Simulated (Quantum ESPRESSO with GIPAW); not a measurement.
# NaOH: what the functional does to the shieldings

NaOH in the trigonal space group R3m. The magnetic shielding tensors come from the GIPAW calculations (Wu-Cohen, PBE and revPBE, Quantum ESPRESSO), after the atoms had been relaxed in the given cell. Atoms, cutoff and mesh are the same in all of them. The shieldings leave out the macroscopic shape term, which is the same for all sites.

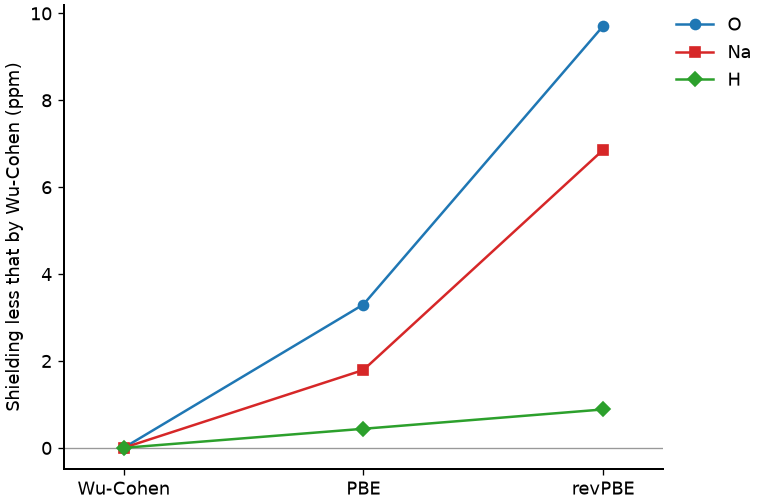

| site | neighbours | Wu-Cohen (ppm) | PBE (ppm) | revPBE (ppm) |
| --- | --- | --- | --- | --- |
| O | the oxygen of a hydroxyl group | 255.6 | 258.9 | 265.3 |
| Na | six O at 2.39 to 2.72 Å | 523.7 | 525.4 | 530.5 |
| H | one O at 0.97 Å | 25.22 | 25.66 | 26.11 |

O answers most to the functional: its shielding spans 9.7 ppm, that of H only 0.88 ppm. Shieldings of different functionals shouldn't be mixed: a shift needs its reference from the same one. NMR of NaOH has been measured on another structure (Cmcm).

Wall times in the study that this comes from, which may hold more runs than are used here (NaHO, 3 atoms, k-mesh 5×5×5, cutoff 75 Ry), all on 2 MPI ranks of Arm Neoverse N1, shared host:

| program | run | level | wall time |
| --- | --- | --- | --- |
| Quantum ESPRESSO's pw.x | SCF | PBE | 29 s |
| Quantum ESPRESSO's gipaw.x | NMR shieldings | PBE | 2.8 min |
| Quantum ESPRESSO's pw.x | SCF | revPBE | 31 s |
| Quantum ESPRESSO's gipaw.x | NMR shieldings | revPBE | 2.9 min |
| Quantum ESPRESSO's pw.x | SCF | Wu-Cohen | 26 s |
| Quantum ESPRESSO's gipaw.x | NMR shieldings | Wu-Cohen | 2.9 min |

Each time is that of one step. Some steps read the files of earlier runs, which need not all be listed here.

[This study's Quantum ESPRESSO runs used a patched development version (8.0dev).]
